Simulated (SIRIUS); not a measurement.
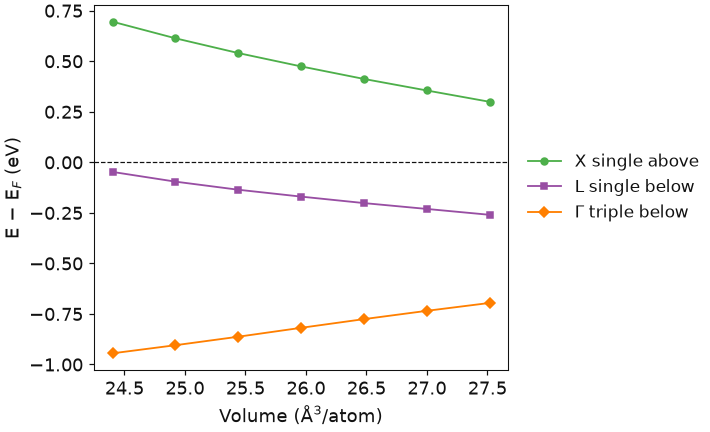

Levels at named k points against volume, from the Fermi level of each run. Each is named by its point, its degeneracy (spin aside) and its side of the Fermi level at the middle volume, where it is the nearest level on that side.

System: GaSb3, space group Fm-3m, 4 atoms in the primitive cell. The cell is scaled at fixed shape and fractional positions; at the middle volume, cubic a = 7.461 Å. SIRIUS 7.12.0; PBEsol, all-electron FP-LAPW, no spin polarisation, no spin-orbit coupling, 6×6×6 k mesh, Fermi-Dirac smearing of 0.05 eV.

> How does each level move against the Fermi level from 24.40 Å³/atom to 27.52 Å³/atom?

X single above goes from +0.69 to +0.30 eV, L single below goes from −0.05 to −0.26 eV and Γ triple below goes from −0.94 to −0.70 eV.

```
       volume  X single above (eV)  L single below (eV)  Γ triple below (eV)
24.40 Å³/atom                 0.69                −0.05                −0.94
24.92 Å³/atom                 0.61                −0.10                −0.91
25.44 Å³/atom                 0.54                −0.14                −0.86
25.96 Å³/atom                 0.47                −0.17                −0.82
26.48 Å³/atom                 0.41                −0.20                −0.78
27.00 Å³/atom                 0.35                −0.23                −0.73
27.52 Å³/atom                 0.30                −0.26                −0.70
```

Spin-orbit coupling is left out, which matters for Sb. The cell comes from a database of computed structures, and whether it is the stable form of this composition wasn't checked. The Fermi level is that of this mesh and smearing.

Wall time of the runs with 4 atoms in the input: PBEsol equation of state (6 runs), 2 to 2.2 min each; PBEsol single point, 2.2 min. They ran on one thread of Intel Xeon Platinum 8488C (Sapphire Rapids). This isn't a like-for-like benchmark. The hosts were shared with other jobs.
